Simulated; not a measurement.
# H2Cl (doublet): from Hartree-Fock to the top rungs at distance H1–H2 along a hydrogen transfer = 0.745 Å, cc-pVDZ

Aim: climb from Hartree-Fock through coupled cluster and multireference methods for H2Cl (doublet) at one geometry and basis, and see what each rung misses.

Method: cc-pVDZ, core rule «outside noble gas», up to 5 orbitals frozen; program: unnamed code, Gaussian basis.

To be run: UHF; CCSD(T) on ROHF; CCSD(T) on UHF; BCCD(T) on ROHF; CISD; CCSDT(Q) on ROHF; CCSDT(Q) on UHF; CCSDTQ on ROHF; CCSDTQ on UHF; CASSCF and MRCISD+Q, 3 electrons in 3 orbitals; CASSCF and NEVPT2, 3 electrons in 3 orbitals; CASSCF and MRCISD+Q, 9 electrons in 6 orbitals; CASSCF and NEVPT2, 9 electrons in 6 orbitals; Full CI.

## Step 1: What is computed

The geometry derives from fragments relaxed apart (PBE0/def2-TZVP) and kept rigid, so it is no stationary point. A hydrogen atom is moved between rigid fragments.

3 atoms, charge 0, spin multiplicity 2.

Atoms are counted from 1 here; the program's logs count them from 0.

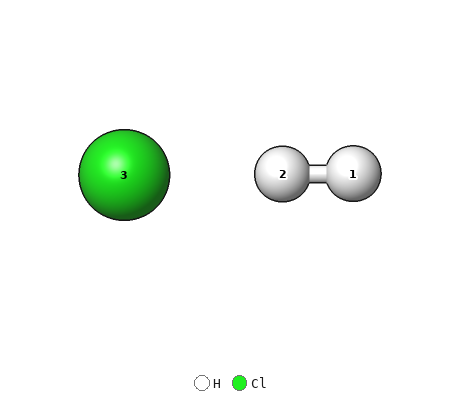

The structure; hydrogen white, chlorine green; atoms are numbered from 1 in the order of the file.

In the tables R marks a restricted open-shell determinant and U an unrestricted one; 'pair' is the active space of 3 electrons in 3 orbitals; 'valence' is the active space of 9 electrons in 6 orbitals; energies count from the table's Hartree-Fock row.

## Step 2: UHF

File in.yaml:

```yaml
crystal:
  periodic: [false, false, false]
  atoms:
    - {symbol: H, position_ang: [0.000000, 0.000000, -1.052000]}
    - {symbol: H, position_ang: [0.000000, 0.000000, -0.307000]}
    - {symbol: Cl, position_ang: [0.000000, 0.000000, 1.359000]}
basis:
  gaussian: {orbitals: cc-pVDZ}
magnetization: {spin_polarized: true, initial_magnetization: 1}
hamiltonian: {xc: hf}
output: {orbitals: {seedname: orbitals}}
```

Started as:

```
dft run in.yaml --threads 1 --pin off --events-out ev --progress --plain --max-ram 5632MiB --backend cpu
```

The log of the run:

```text
Functional definition: HF
  name "HF"
  cite "Fock, Z. Phys. 61, 126 (1930) doi:10.1007/BF01340294"
  parent pbe
  exchange = exact_x
  correlation = 0
280 factors; integrals over basis functions are off by at most 1.5e-3 eV
mean field evaluation 1: about -12532.0832 eV, gradient 7.7e0 eV
mean field evaluation 2: about -12532.0835 eV, gradient 7.7e0 eV
mean field evaluation 4: about -12532.8044 eV, gradient 1.3e0 eV
mean field evaluation 8: about -12532.8388 eV, gradient 1.5e-3 eV
mean field evaluation 16: about -12532.5042 eV, gradient 9.5e-1 eV
mean field evaluation 32: about -12531.9354 eV, gradient 2.0e0 eV
mean field -12532.83876908 eV, -460.5733297006 hartree, gradient 2.4e-5 eV, S^2 0.769764; 3 other end points of the search recorded, 0 dependent functions left out
reference -12532.83876908 eV, -460.5733297006 hartree; 10, 9 occupied and 18, 19 virtual orbitals, 280 factors
Total energy: -12532.83876908 eV, -460.5733297006 hartree
```

It took 0.18 s on 1 thread of AMD EPYC 7R13, shared host.

From the report: ⟨S²⟩ of the determinant 0.770 (pure doublet: 0.75).

## Step 3: CCSD(T) on ROHF

in.yaml, as its differences from that of step 2:

```diff
@@ -8,4 +8,3 @@
   gaussian: {orbitals: cc-pVDZ}
-magnetization: {spin_polarized: true, initial_magnetization: 1}
-hamiltonian: {xc: hf}
-output: {orbitals: {seedname: orbitals}}
+magnetization: {spin_polarized: false, initial_magnetization: 1}
+correlation: {method: ccsd_t, electrons: outside_noble_gas}
```

Launched as before.

The log of the run, shortened:

```text
Functional definition: HF
  name "HF"
  cite "Fock, Z. Phys. 61, 126 (1930) doi:10.1007/BF01340294"
  parent pbe
[...]
280 factors; integrals over basis functions are off by at most 1.5e-3 eV
[...]
mean field -12532.65379012 eV, -460.5665318489 hartree, gradient 2.7e-6 eV, S^2 0.750000; 7 other end points of the search recorded, 0 dependent functions left out
[...]
determinant -12532.65379012 eV, -460.5665318489 hartree, with singles and doubles -12537.46973335 eV, -460.7435144984 hartree
determinant -12531.85433431 eV, -460.5371523901 hartree, with singles and doubles -12536.53863782 eV, -460.7092973689 hartree
5 core orbitals not correlated: weight in the atoms' cores, before any rotation towards them, 1.000 or more for the frozen orbitals, at most 0.000 for the correlated occupied ones
reference -12532.65379012 eV, -460.5665318489 hartree; 5, 4 occupied and 18, 19 virtual orbitals, 280 factors
second order -4.07740253 eV of doubles, -0.10110022 eV of singles
cycle   1  -4.81595064 eV  change   -7.4e-6 eV  update   1.9e-4
[...]
cycle   6  -4.81597646 eV  change   -1.9e-6 eV  update   9.5e-7
perturbative correction -0.05944694 eV, -0.0021846347 hartree
Total energy: -12537.52921352 eV, -460.7457003543 hartree
```

Wall time 0.79 s (1 thread of AMD EPYC 7R13, shared host).

From the report: correlation -4.8754 eV; T1 0.021; largest double amplitude 0.05.

## Step 4: CCSD(T) on UHF

in.yaml, as its differences from that of step 3:

```diff
@@ -8,3 +8,3 @@
   gaussian: {orbitals: cc-pVDZ}
-magnetization: {spin_polarized: false, initial_magnetization: 1}
+magnetization: {spin_polarized: true, initial_magnetization: 1}
 correlation: {method: ccsd_t, electrons: outside_noble_gas}
```

Same command.

The log of the run, shortened:

```text
Functional definition: HF
  name "HF"
  cite "Fock, Z. Phys. 61, 126 (1930) doi:10.1007/BF01340294"
  parent pbe
[...]
280 factors; integrals over basis functions are off by at most 1.5e-3 eV
[...]
mean field -12532.83876908 eV, -460.5733297006 hartree, gradient 1.9e-6 eV, S^2 0.769764; 7 other end points of the search recorded, 0 dependent functions left out
determinant -12532.83876908 eV, -460.5733297006 hartree, with singles and doubles -12537.47247430 eV, -460.7436152265 hartree
determinant -12531.96590804 eV, -460.5412526491 hartree, with singles and doubles -12536.54137633 eV, -460.7093980072 hartree
5 core orbitals not correlated: weight in the atoms' cores, before any rotation towards them, 1.000 or more for the frozen orbitals, at most 0.000 for the correlated occupied ones
reference -12532.83876908 eV, -460.5733297006 hartree; 5, 4 occupied and 18, 19 virtual orbitals, 280 factors
second order -3.98304504 eV of doubles, -0.00000000 eV of singles
cycle   1  -4.63362365 eV  change    8.2e-5 eV  update   3.6e-4
[...]
cycle   6  -4.63366971 eV  change   -3.4e-6 eV  update   7.9e-7
perturbative correction -0.05683042 eV, -0.0020884793 hartree
Total energy: -12537.52926921 eV, -460.7457024008 hartree
```

Run time: 0.73 s. Hardware: 1 thread of AMD EPYC 7R13, shared host.

From the report: ⟨S²⟩ of the determinant 0.770 (pure doublet: 0.75); correlation -4.6905 eV; T1 0.011; largest double amplitude 0.05.

## Step 5: BCCD(T) on ROHF

in.yaml, as its differences from that of step 4:

```diff
@@ -8,3 +8,3 @@
   gaussian: {orbitals: cc-pVDZ}
-magnetization: {spin_polarized: true, initial_magnetization: 1}
-correlation: {method: ccsd_t, electrons: outside_noble_gas}
+magnetization: {spin_polarized: false, initial_magnetization: 1}
+correlation: {method: bccd_t, electrons: outside_noble_gas}
```

Same command.

The log of the run, shortened:

```text
Functional definition: HF
  name "HF"
  cite "Fock, Z. Phys. 61, 126 (1930) doi:10.1007/BF01340294"
  parent pbe
[...]
280 factors; integrals over basis functions are off by at most 1.5e-3 eV
[...]
mean field -12532.65379012 eV, -460.5665318489 hartree, gradient 2.7e-6 eV, S^2 0.750000; 7 other end points of the search recorded, 0 dependent functions left out
[...]
determinant -12532.65379012 eV, -460.5665318489 hartree, with singles and doubles -12537.46973335 eV, -460.7435144984 hartree
determinant -12531.85433431 eV, -460.5371523901 hartree, with singles and doubles -12536.53863782 eV, -460.7092973689 hartree
5 core orbitals not correlated: weight in the atoms' cores, before any rotation towards them, 1.000 or more for the frozen orbitals, at most 0.000 for the correlated occupied ones
reference -12532.65379012 eV, -460.5665318489 hartree; 5, 4 occupied and 18, 19 virtual orbitals, 280 factors
second order -4.07740253 eV of doubles, -0.10110022 eV of singles
cycle   1  -4.81827894 eV  change   -2.3e-3 eV  update   4.6e-3
[...]
cycle   8  -4.81519488 eV  change   -1.3e-6 eV  update   2.7e-6
perturbative correction -0.06006581 eV, -0.0022073778 hartree
Total energy: -12537.52905080 eV, -460.7456943745 hartree
```

It took 0.85 s on 1 thread of AMD EPYC 7R13, shared host.

From the report: correlation -4.8753 eV; largest double amplitude 0.05.

## Step 6: CISD

in.yaml, as its differences from that of step 5:

```diff
@@ -9,2 +9,2 @@
 magnetization: {spin_polarized: false, initial_magnetization: 1}
-correlation: {method: bccd_t, electrons: outside_noble_gas}
+correlation: {active_space: {ras: {orbitals: [4, 1, 18], electrons: 9, max_holes: 2, max_particles: 2}, fixed_orbitals: true}}
```

Same command.

The log of the run:

```text
Functional definition: HF
  name "HF"
  cite "Fock, Z. Phys. 61, 126 (1930) doi:10.1007/BF01340294"
  parent pbe
  exchange = exact_x
  correlation = 0
280 factors; integrals over basis functions are off by at most 1.5e-3 eV
mean field evaluation 1: about -12531.9640 eV, gradient 8.1e0 eV
mean field evaluation 2: about -12531.9642 eV, gradient 8.1e0 eV
mean field evaluation 4: about -12532.6021 eV, gradient 1.4e0 eV
mean field evaluation 8: about -12532.6538 eV, gradient 6.3e-4 eV
mean field evaluation 16: about -12531.8543 eV, gradient 8.5e-5 eV
mean field evaluation 32: about -12531.8543 eV, gradient 4.4e-5 eV
mean field -12532.65379012 eV, -460.5665318489 hartree, gradient 2.7e-6 eV, S^2 0.750000; 7 other end points of the search recorded, 0 dependent functions left out
reference -12532.65379012 eV, -460.5665318489 hartree; 10, 9 occupied and 18, 19 virtual orbitals, 280 factors
state -12537.24283438 eV, -460.7351761151 hartree
Total energy: -12537.24283438 eV, -460.7351761151 hartree
```

Wall time 0.65 s (1 thread of AMD EPYC 7R13, shared host).

From the report: 3,800 determinants.

## Step 7: CCSDT(Q) on ROHF

in.yaml, as its differences from that of step 6:

```diff
@@ -9,2 +9,2 @@
 magnetization: {spin_polarized: false, initial_magnetization: 1}
-correlation: {active_space: {ras: {orbitals: [4, 1, 18], electrons: 9, max_holes: 2, max_particles: 2}, fixed_orbitals: true}}
+correlation: {method: ccsdt_q, electrons: outside_noble_gas}
```

Launched as before.

The log of the run, shortened:

```text
Functional definition: HF
  name "HF"
  cite "Fock, Z. Phys. 61, 126 (1930) doi:10.1007/BF01340294"
  parent pbe
[...]
469 factors; integrals over basis functions are off by at most 1.8e-7 eV
[...]
mean field -12532.65380465 eV, -460.5665323830 hartree, gradient 2.7e-6 eV, S^2 0.750000; 7 other end points of the search recorded, 0 dependent functions left out
[...]
determinant -12532.65380465 eV, -460.5665323830 hartree, with singles and doubles -12537.46976269 eV, -460.7435155767 hartree
determinant -12531.85434691 eV, -460.5371528530 hartree, with singles and doubles -12536.53865584 eV, -460.7092980311 hartree
5 core orbitals not correlated: weight in the atoms' cores, before any rotation towards them, 1.000 or more for the frozen orbitals, at most 0.000 for the correlated occupied ones
reference -12532.65380465 eV, -460.5665323830 hartree; 5, 4 occupied and 18, 19 virtual orbitals, 469 factors
second order -4.07742682 eV of doubles, -0.10110015 eV of singles
cycle   1  -4.66141206 eV  change   -4.8e-1 eV  update   4.9e-2
[...]
cycle  12  -4.88419582 eV  change    1.3e-7 eV  update   3.8e-7
perturbative correction -0.00533010 eV, -0.0001958776 hartree
Total energy: -12537.54333057 eV, -460.7462191464 hartree
```

Wall time 4.4 s (1 thread of AMD EPYC 7R13, shared host).

From the report: correlation -4.8895 eV; T1 0.021; largest double amplitude 0.05.

## Step 8: CCSDT(Q) on UHF

in.yaml, as its differences from that of step 7:

```diff
@@ -8,3 +8,3 @@
   gaussian: {orbitals: cc-pVDZ}
-magnetization: {spin_polarized: false, initial_magnetization: 1}
+magnetization: {spin_polarized: true, initial_magnetization: 1}
 correlation: {method: ccsdt_q, electrons: outside_noble_gas}
```

The command is unchanged.

The log of the run, shortened:

```text
Functional definition: HF
  name "HF"
  cite "Fock, Z. Phys. 61, 126 (1930) doi:10.1007/BF01340294"
  parent pbe
[...]
469 factors; integrals over basis functions are off by at most 1.8e-7 eV
[...]
mean field -12532.83878365 eV, -460.5733302359 hartree, gradient 1.9e-6 eV, S^2 0.769764; 7 other end points of the search recorded, 0 dependent functions left out
determinant -12532.83878365 eV, -460.5733302359 hartree, with singles and doubles -12537.47250371 eV, -460.7436163074 hartree
determinant -12531.96592077 eV, -460.5412531166 hartree, with singles and doubles -12536.54139413 eV, -460.7093986614 hartree
5 core orbitals not correlated: weight in the atoms' cores, before any rotation towards them, 1.000 or more for the frozen orbitals, at most 0.000 for the correlated occupied ones
reference -12532.83878365 eV, -460.5733302359 hartree; 5, 4 occupied and 18, 19 virtual orbitals, 469 factors
second order -3.98306907 eV of doubles, -0.00000000 eV of singles
cycle   1  -4.47120752 eV  change   -4.9e-1 eV  update   4.7e-2
[...]
cycle  13  -4.69947447 eV  change    2.9e-7 eV  update   3.1e-7
perturbative correction -0.00526089 eV, -0.0001933343 hartree
Total energy: -12537.54351902 eV, -460.7462260716 hartree
```

It took 3.7 s on 1 thread of AMD EPYC 7R13, shared host.

From the report: ⟨S²⟩ of the determinant 0.770 (pure doublet: 0.75); correlation -4.7047 eV; T1 0.011; largest double amplitude 0.05.

## Step 9: CCSDTQ on ROHF

in.yaml, as its differences from that of step 8:

```diff
@@ -8,3 +8,3 @@
   gaussian: {orbitals: cc-pVDZ}
-magnetization: {spin_polarized: true, initial_magnetization: 1}
-correlation: {method: ccsdt_q, electrons: outside_noble_gas}
+magnetization: {spin_polarized: false, initial_magnetization: 1}
+correlation: {method: ccsdtq, electrons: outside_noble_gas}
```

Started as:

```
dft run in.yaml --threads 2 --pin off --events-out ev --progress --plain --max-ram 16896MiB --backend cuda --devices 0, --max-vram 18GiB
```

The log of the run, shortened:

```text
Functional definition: HF
  name "HF"
  cite "Fock, Z. Phys. 61, 126 (1930) doi:10.1007/BF01340294"
  parent pbe
[...]
469 factors; integrals over basis functions are off by at most 1.8e-7 eV
[...]
mean field -12532.65380465 eV, -460.5665323830 hartree, gradient 2.7e-6 eV, S^2 0.750000; 7 other end points of the search recorded, 0 dependent functions left out
[...]
determinant -12532.65380465 eV, -460.5665323830 hartree, with singles and doubles -12537.46976220 eV, -460.7435155587 hartree
determinant -12531.85434691 eV, -460.5371528530 hartree, with singles and doubles -12536.53865536 eV, -460.7092980133 hartree
5 core orbitals not correlated: weight in the atoms' cores, before any rotation towards them, 1.000 or more for the frozen orbitals, at most 0.000 for the correlated occupied ones
reference -12532.65380465 eV, -460.5665323830 hartree; 5, 4 occupied and 18, 19 virtual orbitals, 469 factors
second order -4.07742682 eV of doubles, -0.10110015 eV of singles
cycle   1  -4.66141329 eV  change   -4.8e-1 eV  update   4.9e-2
[...]
cycle  13  -4.88991902 eV  change   -4.9e-7 eV  update   6.6e-7
Total energy: -12537.54372367 eV, -460.7462335924 hartree
```

Wall time 9.5 s (1 × H100 (card shared with other runs) with 2 threads of AMD EPYC 7R13, shared host); peak host memory 0.87 GiB.

From the report: correlation -4.8899 eV; T1 0.021; largest double amplitude 0.05.

## Step 10: CCSDTQ on UHF

in.yaml, as its differences from that of step 9:

```diff
@@ -8,3 +8,3 @@
   gaussian: {orbitals: cc-pVDZ}
-magnetization: {spin_polarized: false, initial_magnetization: 1}
+magnetization: {spin_polarized: true, initial_magnetization: 1}
 correlation: {method: ccsdtq, electrons: outside_noble_gas}
```

Same command.

The log of the run, shortened:

```text
Functional definition: HF
  name "HF"
  cite "Fock, Z. Phys. 61, 126 (1930) doi:10.1007/BF01340294"
  parent pbe
[...]
469 factors; integrals over basis functions are off by at most 1.8e-7 eV
[...]
mean field -12532.83878365 eV, -460.5733302359 hartree, gradient 1.9e-6 eV, S^2 0.769764; 7 other end points of the search recorded, 0 dependent functions left out
determinant -12532.83878365 eV, -460.5733302359 hartree, with singles and doubles -12537.47250303 eV, -460.7436162823 hartree
determinant -12531.96592077 eV, -460.5412531166 hartree, with singles and doubles -12536.54139370 eV, -460.7093986455 hartree
5 core orbitals not correlated: weight in the atoms' cores, before any rotation towards them, 1.000 or more for the frozen orbitals, at most 0.000 for the correlated occupied ones
reference -12532.83878365 eV, -460.5733302359 hartree; 5, 4 occupied and 18, 19 virtual orbitals, 469 factors
second order -3.98306907 eV of doubles, -0.00000000 eV of singles
cycle   1  -4.47120872 eV  change   -4.9e-1 eV  update   4.7e-2
[...]
cycle  13  -4.70515427 eV  change   -7.9e-7 eV  update   1.0e-6
Total energy: -12537.54393792 eV, -460.7462414660 hartree
```

Wall time 12 s (1 × H100 (card shared with other runs) with 2 threads of AMD EPYC 7R13, shared host); peak host memory 0.86 GiB.

From the report: ⟨S²⟩ of the determinant 0.770 (pure doublet: 0.75); correlation -4.7052 eV; T1 0.011; largest double amplitude 0.05.

## Step 11: CASSCF and MRCISD+Q, 3 electrons in 3 orbitals

in.yaml, as its differences from that of step 10:

```diff
@@ -8,3 +8,3 @@
   gaussian: {orbitals: cc-pVDZ}
-magnetization: {spin_polarized: true, initial_magnetization: 1}
-correlation: {method: ccsdtq, electrons: outside_noble_gas}
+magnetization: {spin_polarized: false, initial_magnetization: 1}
+correlation: {method: fic_mrcisd_q, electrons: outside_noble_gas, active_space: {window: {electrons: 3, orbitals: 3}}}
```

Started as:

```
dft run in.yaml --threads 1 --pin off --events-out ev --progress --plain --max-ram 5632MiB --backend cpu
```

The log of the run, shortened:

```text
Functional definition: HF
  name "HF"
  cite "Fock, Z. Phys. 61, 126 (1930) doi:10.1007/BF01340294"
  parent pbe
[...]
280 factors; integrals over basis functions are off by at most 1.5e-3 eV
[...]
mean field -12532.65379012 eV, -460.5665318489 hartree, gradient 2.7e-6 eV, S^2 0.750000; 7 other end points of the search recorded, 0 dependent functions left out
reference -12532.65379012 eV, -460.5665318489 hartree; 10, 9 occupied and 18, 19 virtual orbitals, 280 factors
state -12533.21231476 eV, -460.5870572511 hartree
contracted CI cycle   1: correlation 0.00000000 eV, 0.0000000000 hartree, residual 1.73e1 eV
contracted CI cycle   2: correlation -4.01202271 eV, -0.1474391153 hartree, residual 2.28e0 eV
contracted CI cycle   3: correlation -4.08911549 eV, -0.1502722224 hartree, residual 5.04e-1 eV
contracted CI cycle   4: correlation -4.09279694 eV, -0.1504075132 hartree, residual 1.14e-1 eV
[...]
contracted CI cycle   5: correlation -4.40915033 eV, -0.1620332860 hartree, residual 7.52e-2 eV
contracted CI cycle   6: correlation -4.40928084 eV, -0.1620380821 hartree, residual 2.79e-2 eV
contracted CI cycle   7: correlation -4.40929486 eV, -0.1620385975 hartree, residual 7.90e-3 eV
contracted CI cycle   8: correlation -4.40929586 eV, -0.1620386343 hartree, residual 2.05e-3 eV
contracted CI cycle   9: correlation -4.40929594 eV, -0.1620386370 hartree, residual 5.80e-4 eV
state -12532.84327406 eV, -460.5734952556 hartree; corrected -12537.55771827 eV, -460.7467478845 hartree
state -12532.84327406 eV, -460.5734952556 hartree; corrected -12537.55771827 eV, -460.7467478845 hartree
the orbitals are reached from a further start. From the first start the search ends at -12533.21231300 eV, -460.5870571862 hartree
WARN: the results are in doubt because another end's mean lies 0.369 eV lower, and its corrected mean 0.011 eV higher
Total energy: -12537.55771827 eV, -460.7467478845 hartree
In doubt: another end's mean lies 0.369 eV lower, and its corrected mean 0.011 eV higher
```

Wall time 0.79 s (1 thread of AMD EPYC 7R13, shared host).

From the report: 9 determinants; active occupations 1.99, 1.00, 0.01. Mind the lines of doubt at the end of the log.

## Step 12: CASSCF and NEVPT2, 3 electrons in 3 orbitals

in.yaml, as its differences from that of step 11:

```diff
@@ -9,2 +9,2 @@
 magnetization: {spin_polarized: false, initial_magnetization: 1}
-correlation: {method: fic_mrcisd_q, electrons: outside_noble_gas, active_space: {window: {electrons: 3, orbitals: 3}}}
+correlation: {method: sc_nevpt2, electrons: outside_noble_gas, active_space: {window: {electrons: 3, orbitals: 3}}}
```

The command is unchanged.

The log of the run, shortened:

```text
Functional definition: HF
  name "HF"
  cite "Fock, Z. Phys. 61, 126 (1930) doi:10.1007/BF01340294"
  parent pbe
[...]
280 factors; integrals over basis functions are off by at most 1.5e-3 eV
[...]
mean field -12532.65379012 eV, -460.5665318489 hartree, gradient 2.7e-6 eV, S^2 0.750000; 7 other end points of the search recorded, 0 dependent functions left out
reference -12532.65379012 eV, -460.5665318489 hartree; 10, 9 occupied and 18, 19 virtual orbitals, 280 factors
state -12533.21231476 eV, -460.5870572511 hartree
state -12533.21231476 eV, -460.5870572511 hartree; corrected -12536.90149858 eV, -460.7226322559 hartree
state -12532.84327406 eV, -460.5734952556 hartree
state -12532.84327406 eV, -460.5734952556 hartree; corrected -12536.82576992 eV, -460.7198492787 hartree
state -12533.21231476 eV, -460.5870572511 hartree; corrected -12536.90149858 eV, -460.7226322559 hartree
Total energy: -12536.90149858 eV, -460.7226322559 hartree
```

Wall time 0.51 s (1 thread of AMD EPYC 7R13, shared host).

From the report: 9 determinants; active occupations 1.98, 1.00, 0.02.

[end of part 1 of 2]
